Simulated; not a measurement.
# Formation energy and levels of the interstitial Na_i (void) in MgF2 (P4_2/mnm)

Aim: at which Fermi levels does Na_i (void) in MgF2 (P4_2/mnm) change its charge? The model is a cell of 72 host atoms with 1 Na put in.

Program: an electronic-structure code. Level of theory: place-levels on PBEsol runs: charge-transition levels and formation energies with image-charge correction and potential alignment at the atomic sites; PAW set soft_1. Results are calculated unless marked as measured.

## Step 1: The starting structure

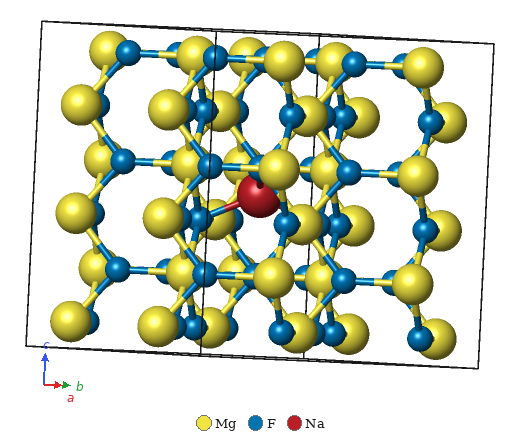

Start, viewed slightly off an axis; magnesium yellow, fluorine blue, sodium red. Some periodic images of atoms are drawn too.

The cell holds 73 atoms: 24 Mg, 48 F and 1 Na. Its edges and angles: a = 9.279 Å, b = 9.279 Å, c = 9.191 Å, α = 90.0°, β = 90.0°, γ = 90.0°. It derives from MgF2 (space group P4_2/mnm). Nearest the centre at fractional (0.000, 0.250, 0.250): Na73 at 0.00 Å, F6 at 1.84 Å, F45 at 1.84 Å, F40 at 1.84 Å, F11 at 1.84 Å, Mg26 at 2.44 Å, Mg8 at 2.44 Å, Mg37 at 2.44 Å.

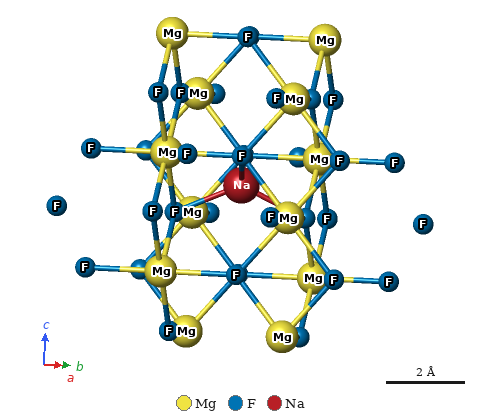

The atoms within 5 Å of the centre. Bonds to atoms that aren't drawn are left out.

Structure file:

```xyz
73
Lattice="9.2787 0.0000 0.0000 0.0000 9.2787 0.0000 0.0000 0.0000 9.1909" Properties=species:S:1:pos:R:3 pbc="T T T"
Mg    2.3197    2.3197    1.5318
Mg    0.0000    0.0000    0.0000
F     3.2315    3.2315    0.0000
F     3.7276    0.9118    1.5318
F     1.4079    1.4079    0.0000
F     0.9118    3.7276    1.5318
Mg    2.3197    2.3197    4.5955
Mg    0.0000    0.0000    3.0636
F     3.2315    3.2315    3.0636
F     3.7276    0.9118    4.5955
F     1.4079    1.4079    3.0636
F     0.9118    3.7276    4.5955
Mg    2.3197    2.3197    7.6591
Mg    0.0000    0.0000    6.1273
F     3.2315    3.2315    6.1273
F     3.7276    0.9118    7.6591
F     1.4079    1.4079    6.1273
F     0.9118    3.7276    7.6591
Mg    2.3197    6.9591    1.5318
Mg    0.0000    4.6394    0.0000
F     3.2315    7.8709    0.0000
F     3.7276    5.5512    1.5318
F     1.4079    6.0472    0.0000
F     0.9118    8.3669    1.5318
Mg    2.3197    6.9591    4.5955
Mg    0.0000    4.6394    3.0636
F     3.2315    7.8709    3.0636
F     3.7276    5.5512    4.5955
F     1.4079    6.0472    3.0636
F     0.9118    8.3669    4.5955
Mg    2.3197    6.9591    7.6591
Mg    0.0000    4.6394    6.1273
F     3.2315    7.8709    6.1273
F     3.7276    5.5512    7.6591
F     1.4079    6.0472    6.1273
F     0.9118    8.3669    7.6591
Mg    6.9591    2.3197    1.5318
Mg    4.6394    0.0000    0.0000
F     7.8709    3.2315    0.0000
F     8.3669    0.9118    1.5318
F     6.0472    1.4079    0.0000
F     5.5512    3.7276    1.5318
Mg    6.9591    2.3197    4.5955
Mg    4.6394    0.0000    3.0636
F     7.8709    3.2315    3.0636
F     8.3669    0.9118    4.5955
F     6.0472    1.4079    3.0636
F     5.5512    3.7276    4.5955
Mg    6.9591    2.3197    7.6591
Mg    4.6394    0.0000    6.1273
F     7.8709    3.2315    6.1273
F     8.3669    0.9118    7.6591
F     6.0472    1.4079    6.1273
F     5.5512    3.7276    7.6591
Mg    6.9591    6.9591    1.5318
Mg    4.6394    4.6394    0.0000
F     7.8709    7.8709    0.0000
F     8.3669    5.5512    1.5318
F     6.0472    6.0472    0.0000
F     5.5512    8.3669    1.5318
Mg    6.9591    6.9591    4.5955
Mg    4.6394    4.6394    3.0636
F     7.8709    7.8709    3.0636
F     8.3669    5.5512    4.5955
F     6.0472    6.0472    3.0636
F     5.5512    8.3669    4.5955
Mg    6.9591    6.9591    7.6591
Mg    4.6394    4.6394    6.1273
F     7.8709    7.8709    6.1273
F     8.3669    5.5512    7.6591
F     6.0472    6.0472    6.1273
F     5.5512    8.3669    7.6591
Na    0.0000    2.3197    2.2977
```

The host's dielectric constants go in as inputs: (2.03, 2.03, 2.06) for the electrons alone, (5.73, 5.73, 4.84) with the ions, from a response run on this crystal (DFPT, PBEsol) at that run's own cell.

The cell's shortest repeat is 9.2 Å.

## Step 2: The runs of each charge state

Levels follow from differences of total energies between charge states, each relaxed by itself.

Each atom starts 0.05 Å or so off its site in a random direction: a symmetric start keeps its symmetry, and would miss off-centre moves and Jahn–Teller distortions. Forces are taken at one point at (¼, ¼, ¼). The cell holds 1 electron fewer than the neutral one, with a uniform background that keeps it neutral on the whole.

The sampling was tested on the host first: at the k-points planned (1x1x1 shifted 0.25 0.25 0.25) its energy lies 0.000 eV an atom from the dense-mesh value, under the bound of 0.02 eV set for this test; that bounds the host's error, not the defect's.

One of the inputs; charge, spin and start change from state to state.

File qp1.relax/input.yaml:

```yaml
crystal:
  lattice:
    - [4.63936861, 0.0, 0.0]
    - [0.0, 4.63936861, 0.0]
    - [0.0, 0.0, 3.06364118]
  atoms:
    - { symbol: Mg, position: [0.5, 0.5, 0.5] }
    - { symbol: Mg, position: [0.0, 0.0, 0.0] }
    - { symbol: F, position: [0.69653738, 0.69653738, 0.0] }
    - { symbol: F, position: [0.80346262, 0.19653738, 0.5] }
    - { symbol: F, position: [0.30346262, 0.30346262, 0.0] }
    - { symbol: F, position: [0.19653738, 0.80346262, 0.5] }
  supercell: [2, 2, 3]
  defects: [{ interstitial: { symbol: Na, position: [0.0, 0.25, 0.25] } }]
total_charge: 1
basis:
  ecutwfc: 420
  xc_grid: 2
hamiltonian:
  xc: pbesol
  pseudopotentials: { kind: paw, paw: { folder: soft_1 }, xc_functional: pbe }
kpoints:
  mp_grid: { grid: [1, 1, 1], shift: [0.25, 0.25, 0.25] }
scf:
  occupations: { method: fixed }
  max_iter: 80
output:
  forces: true
  charged_corrections: { epsilon: [2.03, 2.03, 2.06], static_epsilon: [5.73, 5.73, 4.84] }
relax:
  f_tol: 0.02
  max_steps: 80
  random_displacement: { amplitude: 0.05, seed: 9780 }
checkpoint:
  write: "../qp1.relax.run"
  compress: false
  write_wavefunctions: true
  write_every: 100000
```

The run is started by

```sh
> dft run input.yaml --threads 4 --pin off --max-ram 7536MiB --backend cpu --events-out ev --progress --plain --runs-dir out
```

The relaxed structure is kept and the sampling changed to a 2×2×2 shifted mesh.

The run of this state that the levels use, under PBEsol:

File qp1.point/input.yaml:

```yaml
crystal:
  checkpoint: "../qp1.relax.run"
  host: checkpoint
total_charge: 1
basis:
  ecutwfc: 420
  xc_grid: 2
hamiltonian:
  xc: pbesol
  pseudopotentials: { kind: paw, paw: { folder: soft_1 }, xc_functional: pbe }
kpoints:
  mp_grid: { grid: [2, 2, 2], shift: [0.5, 0.5, 0.5] }
scf:
  occupations: { method: fermi_dirac, width: 0.01 }
  max_iter: 80
output:
  forces: true
  eigenvalues: true
  charged_corrections:
    epsilon: [2.03, 2.03, 2.06]
    static_epsilon: [5.73, 5.73, 4.84]
    defect_position: [0.0, 0.25, 0.25]
  eigenstates: { localisation: true }
  populations: true
  band_densities: [{ bands: [v1, v1] }, { bands: [c1, c1] }]
  write_density: true
  write_potential: true
  volumetric_format: npy
  elf: true
checkpoint:
  read: "../qp1.relax.run"
  write: "../qp1.point.run"
  compress: false
  write_wavefunctions: false
  write_every: 100000
```

Relaxations under PBEsol at one point at (¼, ¼, ¼); times on 4 threads of Arm Neoverse V1, shared host:

```
charge  moment (μB)  occupations    outcome  steps  largest displacement against the far atoms (Å)     time
     0            1        fixed  converged      8                                            0.76  3.7 min
    +1            0        fixed  converged      8                                            0.75  1.8 min
```

Single points under PBEsol at a 2×2×2 shifted mesh; times on 4 threads of Arm Neoverse V1, shared host:

| charge | moment (μB) | occupations | outcome | time |
| --- | --- | --- | --- | --- |
| 0 | 1 | fermi-dirac | converged | 3.3 min |
| +1 | 0 | fermi-dirac | converged | 48 s |

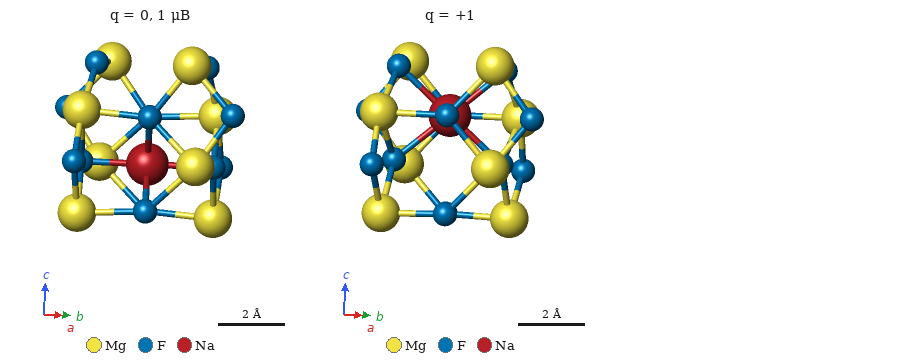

The structures near the centre after relaxation with PBEsol, by charge.

Distances (Å) from Na73 to the nearest atoms after relaxation with PBEsol:

| charge | moment (μB) | 1. | 2. | 3. | 4. | 5. | 6. |
| --- | --- | --- | --- | --- | --- | --- | --- |
| 0 | 1 | F 2.02 | F 2.02 | F 2.18 | F 2.18 | F 2.18 | F 2.18 |
| +1 | 0 | F 2.01 | F 2.01 | F 2.16 | F 2.16 | F 2.17 | F 2.17 |

## Step 3: Placing the levels, PBEsol

A charged cell interacts with its images and the background, and its potential has another zero than the host's. place-levels removes the first by a point-charge model, screened by the static dielectric constant since the ions have relaxed around the charge, and the second by comparing potentials at atoms far from the defect.

The host is a run of the defect-free crystal in the same cutoffs, grids and k-points, so that basis and sampling errors cancel in part in the differences. Its band edges come from a run of the primitive cell that searches the zone for them. The host is run in a cell of 18 atoms on a matching mesh. Chemical potentials are energies per atom of Na (bcc), run with the same functional and cutoff.

File levels.point.yaml:

```yaml
host:
  run: host.point.run
  levels_from: { run: edges.point.run }
states: [q0_M1.point.run, qp1.point.run]
geometry_from:
  q0_M1.point.run: q0_M1.relax.run
  qp1.point.run: qp1.relax.run
  host.point.run: host.relax.run
chemical_potentials:
  Na:
    energy: -1475.868459
    dataset: <sha256 of the dataset>
epsilon: [2.03, 2.03, 2.06]
static_epsilon: [5.73, 5.73, 4.84]
vertical:
  - { from: qp1.point.run, to: qp1.point_neutral.run }
```

The run is started by

```sh
> dft place-levels levels.point.yaml -- --threads 4 --pin off --max-ram 7536MiB
```

Numbers of over 12 decimals in the logs are rounded to 6 here.

Output:

```text
[... repeated set-up lines and file paths are left out, and long positions are rounded to six places ...]
(+1/0) 6.936 eV above the valence edge (+6.980 eV without the band-filling correction), in the conduction band
formation energy of charge +1: -3.561 eV with the Fermi level at the valence edge
formation energy of charge 0: +3.375 eV with the Fermi level at the valence edge
vertical +1 to 0: no energy, since no alignment is typed
  the change from vertical[0].from (qp1.point.run) to vertical[0].to (qp1.point_neutral.run): by its potential at epsilon [2.03, 2.03, 2.06] it stands at 0.000 0.249 0.331, with an rms radius of about 5.6 Å (3.1 3.3 3.3 Å across the planes of the cell's [...]
  edges by pbesol of host.levels_from (edges.point.run), its mesh sampled to repeats of 27.57 Å (the valence edge +0.099 eV and the conduction edge -0.585 eV from those of the host's own run), gap 6.887 eV; the host is sampled to repeats of 26.12 Å
  the defect's cells are sampled to repeats of 26.12 Å, like sampling
  charge +1: -85912.4061 eV with its correction of +0.569 eV, at epsilon [5.73, 5.73, 4.84], aligned at sites: +0.1619 eV, mean over 36 atomic sites at or beyond 4.60 Å from the defect at [0.0000, 0.2500, 0.2500], with -0.000000 for the charge's moments and [...]
  charge 0: +0.000 eV for its dipole among its images, +0.004 omitted
  of states[1] (qp1.point.run): it parts from the run at its places by a charge that spreads by about 3.3 Å along one vector (1.6 Å or more is wide), by its potential at epsilon [2.03, 2.03, 2.06], taken for that of held ions (one typed too small widens it), [...]
  of states[0] (q0_M1.point.run): a band-filling correction moves a carrier to the host's band edge, which changes its energy by -0.045 eV; its displacements don't fall off away from the defect: farther atoms stand 0.038 Å off the host's places. [...]
  of vertical[0].from (qp1.point.run): its displacements don't fall off away from the defect: farther atoms stand 0.038 Å off the host's places. [...]
  of vertical[0].to (qp1.point_neutral.run): its displacements don't fall off away from the defect: farther atoms stand 0.038 Å off the host's places. [...]
```

Wall time 0.25 s (4 threads of Arm Neoverse V1, shared host).

Levels between the charges placed, in eV above the valence top:

|  | gap (eV) | (+1/0) |
| --- | --- | --- |
| PBEsol | 6.89 | 6.94 |

Corrections by state:

```
charge  moment (μB)  image terms and alignment (eV)  band filling (eV)                               ε used  over the lowest of its charge, as the program ranks them, band filling apart (eV)
    +1          0.0                           0.569                  -  principal values (4.84, 5.73, 5.73)                                                                              0.000
     0          1.0                           0.000             -0.045                                    -                                                                              0.000
```

The charged structures listed were also run neutral, and place-levels reads from each pair, by the potential or the spins, how wide the charge is by which they differ; that can be the carrier of either run.

| charge | rms radius (Å) | spread where it is widest against the cell (Å) | wide from (Å) | reading |
| --- | --- | --- | --- | --- |
| +1 | 5.6 | 3.29 | 1.61 | wide |

The neutral runs of these pairs need not share the spin of the lowest neutral state, and very wide values only mean spread over the cell.

From the program's caveats on the states, each cut to its opening words:

- charge +1: it parts from the run at its places by a charge that spreads by about 3.3 Å along one vector (1.6 Å or more is wide), by its potential at epsilon [2.03, 2.03, [...]
- charge +1, 0 (1 μB): its displacements don't fall off away from the defect: farther atoms stand 0.038 Å off the host's places
- charge 0 (1 μB): a band-filling correction moves a carrier to the host's band edge, which changes its energy by -0.045 eV
- charge 0 (1 μB): flagged: stability check not made

Chemical potentials of the elements' reference phases, run alike. Formation energies (elemental references), with the Fermi level at the valence top and at the conduction bottom (gap 6.89 eV):

```
charge  at valence top (eV)  at conduction bottom (eV)  correction included (eV)
    +1                -3.56                       3.33                      0.57
     0                 3.38                       3.38                     -0.04
```

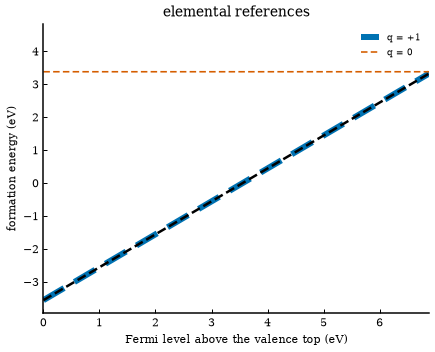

Formation energy against Fermi level; the thick line follows the lowest charge state.

## Step 4: The same at the relaxations' own k-points

The relaxations' own energies give the levels at their sampling, for comparison.

File levels.relax_mesh.yaml:

```yaml
host:
  run: host.relax.run
  levels_from: { run: edges.relax.run }
states: [q0_M1.relax.run, qp1.relax.run]
chemical_potentials:
  Na:
    energy: -1475.868459
    dataset: <sha256 of the dataset>
```

The run is started by

```sh
> dft place-levels levels.relax_mesh.yaml -- --threads 4 --pin off --max-ram 7536MiB
```

Output:

```text
[...]
formation energy of charge +1: -3.560 eV with the Fermi level at the valence edge
formation energy of charge 0: +3.375 eV with the Fermi level at the valence edge
  edges by pbesol of host.levels_from (edges.relax.run), its mesh sampled to repeats of 27.57 Å (the valence edge +0.099 eV and the conduction edge -0.585 eV from those of the host's own run), gap 6.887 eV; the host is sampled to repeats of 13.06 Å
[... the lines on each state left out ...]
```

The job ended after 0.11 s (4 threads).

Levels between neighbouring charges, in eV above the valence top:

```csv
,gap (eV),(+1/0)
"one point at (¼, ¼, ¼)",6.89,6.94
a 2×2×2 shifted mesh,6.89,6.94
```

Going from one point at (¼, ¼, ¼) to a 2×2×2 shifted mesh moves formation energies against the elements by up to 0.00 eV; band-filling terms, which differ between samplings, are in these energies.

## Step 5: Results

```json
{"gap of the host": "6.89 eV (PBEsol)", "level (plus 1/0)": "6.94 eV above the valence top, past the conduction bottom (6.98 eV above the valence top without the band-filling term)", "lowest of the charges placed, just above the valence top (0.02 eV)": "+1", "lowest of the charges placed, just below the conduction bottom (0.02 eV)": "+1", "lowest formation energy at mid-gap of the charges run, elemental references": "-0.12 eV"}
```

**Reading.** Of the charges placed (0 and +1), +1 is the lowest from 0.02 eV above the valence top to 0.02 eV below the conduction bottom, a gap of 6.89 eV. Charges above +1 and below 0 were not placed, so these runs say nothing of levels that involve them. States placed: +1 at 0 μB; 0 at 1 μB. Other spin states or structures, where not listed, weren't placed. The program finds carriers beyond a band edge of the host and adds a band-filling term at charge 0 (-0.04 eV); steps to such a charge show no bound level, and a defect level inside a band would be read the same way. Na is taken at its element; compounds, which aren't counted here, bound the chemical potentials and would shift these formation energies. Going from one point at (¼, ¼, ¼) to a 2×2×2 shifted mesh moves formation energies against the elements by up to 0.00 eV; band-filling terms, which differ between samplings, are in these energies. Keep in mind: PBEsol makes the gap too small and tends to spread out bound carriers; where a gas molecule sets a chemical potential or the host's formation energy, its binding is uncorrected.

[Logs are printed without paths, hosts, clocks, repeated set-up lines and the standing remarks that a program may print on its own settings, such as how far it seeks lower states.]

[Hosts, paths, dates, database ids (printed as entryN), source tags and the programs' standing remarks are cut or masked in the printed files.]

[Where a table of states has a column of steps, it counts the stored structures, which are thinned; the runs took as many ionic steps or more.]

[A defect's name tells the site on which it was built; relaxed atoms can leave that site.]

[For some hosts the program warned that the k-mesh of the response run may be too coarse for force constants and the static dielectric constant; such warnings are not shown here.]
